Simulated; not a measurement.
# Which transitions make the dielectric constant of ZnGeP₂?

ZnGeP₂ (space group I4̄2d, No. 122), with a = 5.460 Å and c = 10.760 Å. The run used PBE, from independent transitions between the bands, on a mesh of 6 × 6 × 6 k-points, with Gaussian lines of 0.17 eV full width. The field points across the optic axis.

By the Kramers–Kronig relation, ε₂ at all energies fixes ε₁ at zero, which with the ions held still is ε∞.

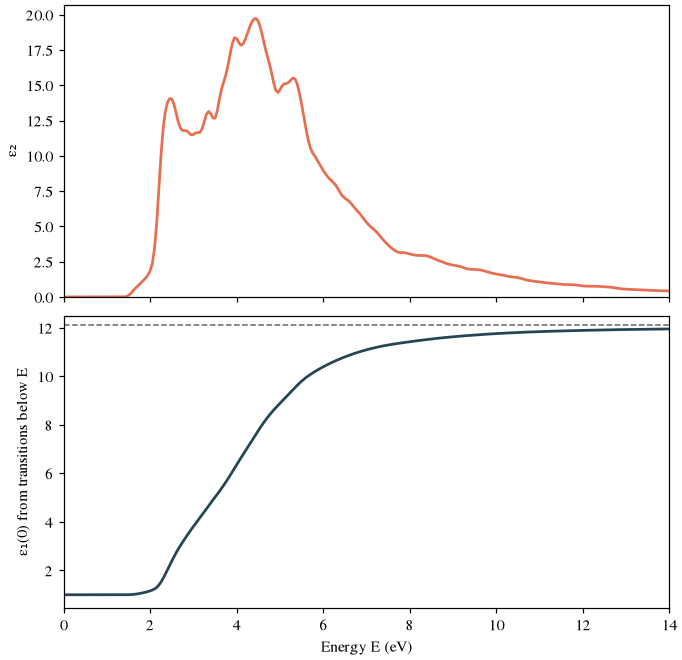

The lower curve adds up the transitions by ε₁(0) = 1 + (2/π) ∫ ε₂(E)/E dE, from zero to the energy on the axis. The dashed line marks where the run's own curve of ε₁ starts, 12.11. Half of what exceeds 1 is reached at 4.1 eV; transitions above 8 eV add 0.68. The integral ends at 11.95, so a small part comes from transitions beyond the plot. Weighted with E instead of 1/E, the same integral counts electrons: up to 14 eV it comes to 14.2 electrons for each ZnGeP₂.

Local fields, left out here, as a rule lower ε∞. Excitons are missing, so measured absorption is stronger near its onset. Since PBE tends to underestimate gaps, a measured ε∞ is probably lower.

Values given without a source come from calculations.

Measured cost: 2.2 min on 4 threads of Intel Xeon at 2.50GHz (Skylake/Cascade Lake), shared host (SCF and optical response, PBE, ZnGeP2, 8 atoms, k-mesh 6×6×6, cutoff 420 eV, dense mesh 6×6×6).
